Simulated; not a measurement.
## From J_ij to an ordering temperature, by hand: SrCo2As2

Task: from a short table of exchange couplings for SrCo2As2, derive the molecular field and what follows from it.

Program: an electronic-structure code. Level of theory: PBE; plane-wave spin-polarised DFT, collinear, default PAW files, exchange couplings from one run's states. Results are calculated unless marked as measured.

In doubt: couplings from runs with rigid moments are approximate, which bears on exchange couplings and what follows from them; warnings of the run leave room for a lower electronic state (in some of the runs), so energies may not be the lowest and differences between runs may mislead.

## 1. The starting structure

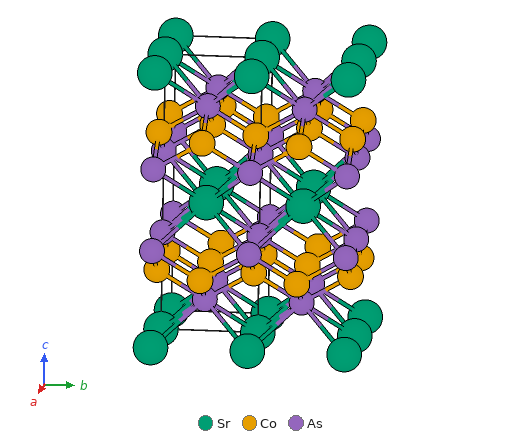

The starting structure, seen slightly off an axis (strontium teal, cobalt orange, arsenic purple). 2×2×1 cells are drawn. This picture shows the conventional cell, with its axes. Some periodic images of atoms are drawn too.

## 2. The couplings

The input, input.yaml:

```yaml
crystal:
  lattice:
    - [-1.9907572976, 1.9907572976, 5.7243631815]
    - [1.9907572976, -1.9907572976, 5.7243631815]
    - [1.9907572976, 1.9907572976, -5.7243631815]
  atoms:
    - { symbol: Sr, position: [0.0, 0.0, 0.0] }
    - { symbol: Co, position: [0.75, 0.25, 0.5], spin: 0.5 }
    - { symbol: Co, position: [0.25, 0.75, 0.5], spin: 0.5 }
    - { symbol: As, position: [0.35135471, 0.35135471, 0.0] }
    - { symbol: As, position: [0.64864529, 0.64864529, 0.0] }
magnetization:
  spin_polarized: true
kpoints:
  mp_grid: { grid: [12, 12, 12] }
  band_path:
    path:
      - [0.0, 0.0, 0.0]
      - [0.0, 0.0, 0.5]
      - [0.25, 0.25, 0.25]
      - [0.0, 0.5, 0.0]
      - [0.0, 0.0, 0.0]
      - [0.5, 0.5, -0.5]
      - [0.280235857, 0.719764143, -0.280235857]
    npoints: 11
hamiltonian:
  xc: pbe
scf:
  occupations: { method: fermi_dirac, width: 0.1 }
  lower_state_search: "off"
output:
  write_bands: true
  eigenstates:
    nscf_kmesh: { grid: [14, 14, 14] }
    top_band: c74
    exchange_couplings: { magnetic: [{ species: Co }], moments: rigid }
checkpoint:
  read: ground.run
```

On the command line:

```
> dft run input.yaml --threads 4 --pin off --max-ram 8192MiB --backend cpu --events-out ev --progress --plain --runs-dir out
```

Numbers of over 12 decimals in the logs are rounded to 6 here.

Log:

```text
[...]
k-point 0 ↑: bands = [... 33 lower, 11.8863, 12.1369, 12.1369, 12.1806, 13.7790, 14.9841, 14.9841, 15.6395, ... 4 higher]
  k-point 1 ↑: bands = [... 33 lower, 11.8209, 11.8787, 12.0468, 12.4090, 13.5570, 14.3257, 15.3854, 16.1259, ... 4 higher]
  k-point 2 ↑: bands = [... 33 lower, 11.6961, 11.7008, 11.8264, 12.5384, 13.2093, 13.6746, 15.7260, 16.1920, ... 4 higher]
  k-point 162 ↓: bands = [... 33 lower, 12.5962, 12.5962, 12.8851, 13.2239, 13.2939, 14.4761, 15.4124, 15.4124, ... 4 higher]
[key lines of the parts left out:]
SCF converged after 3 iterations
Magnetization: 1.0757 μB (37.5378 up, 36.4622 down)
Free energy (F): -23511.849671 eV
Fermi energy:    13.022863 eV
```

The job ended after 5 min (4 threads of Arm Neoverse V1, shared host; peak memory 2.8 GiB).

This run about the ferromagnetic state, at rigid moments, gave the couplings below. The convention is E = −Σ J_ij e_i·e_j over ordered pairs of unit vectors, so every pair counts twice and J > 0 favours parallel moments. The Co atoms that carry the moments see the same couplings, so one of them stands for all; s is +1 for neighbours whose moment is parallel in this state and −1 for opposed ones.

```csv
distance (Å),neighbours z,s,J (meV)
2.82,4,+1,4.45
3.98,4,+1,-0.321
5.63,4,+1,1.55
5.72,2,+1,-0.0484
6.30,8,+1,-0.0173
6.38,8,+1,0.0493
6.97,4,+1,-0.0314
6.97,4,+1,0.0558
7.96,4,+1,0.0607
8.03,8,+1,0.0223
8.45,4,+1,0.225
```

Shells beyond 8.45 Å are left out: from this cut on the running sum stays, over the next shells, within 2.5 % of the sum out to 11.8 Å, so closeness to the program's value is partly built in; the exercise shows the formula.

## 3. Mean-field temperature

Replace the neighbours of one spin by their thermal mean, ⟨e_j⟩ = s_j m ẑ. Since each pair enters the energy twice, the spin feels E = −h e_z with h = 2 J₀ m and J₀ = Σ z s J. A classical unit vector in this field has m = L(h/k_BT), and the Langevin function starts as L(x) ≈ x/3. A solution with m ≠ 0 first appears where 2 J₀/(3 k_BT) = 1.

| distance (Å) | z × s × J | term (meV) | running J₀ (meV) | 2 J₀/3k_B (K) |
| --- | --- | --- | --- | --- |
| 2.82 | 4 × (+1) × (4.45) | 17.8 | 17.8 | 138 |
| 3.98 | 4 × (+1) × (-0.321) | -1.28 | 16.5 | 128 |
| 5.63 | 4 × (+1) × (1.55) | 6.2 | 22.7 | 176 |
| 5.72 | 2 × (+1) × (-0.0484) | -0.0968 | 22.6 | 175 |
| 6.30 | 8 × (+1) × (-0.0173) | -0.138 | 22.5 | 174 |
| 6.38 | 8 × (+1) × (0.0493) | 0.394 | 22.9 | 177 |
| 6.97 | 4 × (+1) × (-0.0314) | -0.126 | 22.7 | 176 |
| 6.97 | 4 × (+1) × (0.0558) | 0.223 | 23.0 | 178 |
| 7.96 | 4 × (+1) × (0.0607) | 0.243 | 23.2 | 180 |
| 8.03 | 8 × (+1) × (0.0223) | 0.178 | 23.4 | 181 |
| 8.45 | 4 × (+1) × (0.225) | 0.9 | 24.3 | 188 |

With k_B = 0.08617 meV/K: T = 2 × 24.29 / (3 × 0.08617) = 188 K. The program, summing all shells, gives 185 K.

## 4. Energies of other orders

The energy of a collinear order is −Σ z s J a spin, with the signs s of that order. Summed by program over every pair out to 11.8 Å, against the free energies of self-consistent runs at a smearing of 0.1 eV (meV a magnetic atom, above «ferro ++»; q in fractions of the reciprocal vectors of the smallest cell):

| typed order | from the couplings | self-consistent | largest moment (μB) |
| --- | --- | --- | --- |
| antiferro q=(1/2,1/2,1/2) +−+− | 1.49 | 1.50 | 0.51 |
| antiferro q=(0,0,1/2) +−−+ | 16.1 | 14.5 | 0.41 |
| antiferro q=(0,0,1/2) +−+− | 16.3 | 14.6 | 0.41 |

## 5. Summary of results

* J₀ from the table: 24.3 meV
* mean-field temperature by hand: 188 K
* mean-field temperature of the program: 185 K

**Reading.** The table gives J₀ = 24.3 meV and a mean-field temperature of 188 K, 1.4 % from the program's value. Summed by distance, the neighbours at 2.82 Å support the order most, with 17.8 meV. The negative terms, 4 of 11, work against the order and lower J₀ by 1.64 meV together. The couplings miss the energies of the other orders by up to 11 %; leaving out the last 1 Å of pairs moves the sums by up to 0.149 meV. Fluctuations lower the estimate: 116 K by Tyablikov, against 185 K in mean field.

Caveats: This exercise is set only for crystals whose listed pairs give the program's mean-field value within 4 %, so that agreement is no test of the method. Temperatures are for classical spins of fixed length. Couplings at rigid moments can miss size and sign. Moments collapsed or turned in other starts, so a Heisenberg model is a rough guide here. The cell is a computed entry of a database, at its computed volume; whether it is the phase that this substance takes at low temperature was not checked, so the results belong to this structure alone. Left out of this account: 1 Monte Carlo run that failed a check (kept pairs that miss the full mean field or do not join the spins in all directions, a cold end out of equilibrium, or a doubtful anisotropy). The program's own search for lower states was off in the run that this rests on.

[Logs and program files are shortened in this print: banners, set-up blocks, solver, clock and traceback lines can be left out without a mark of their own.]

[Logs are printed without paths, hosts, clocks, repeated set-up lines and the standing remarks that a program may print on its own settings, such as how far it seeks lower states.]

[Hosts, paths, dates, database ids (printed as entryN), source tags and the programs' standing remarks are cut or masked in the printed files.]

[Where a cell is said to come from a database of computed structures, the database is the Materials Project.]
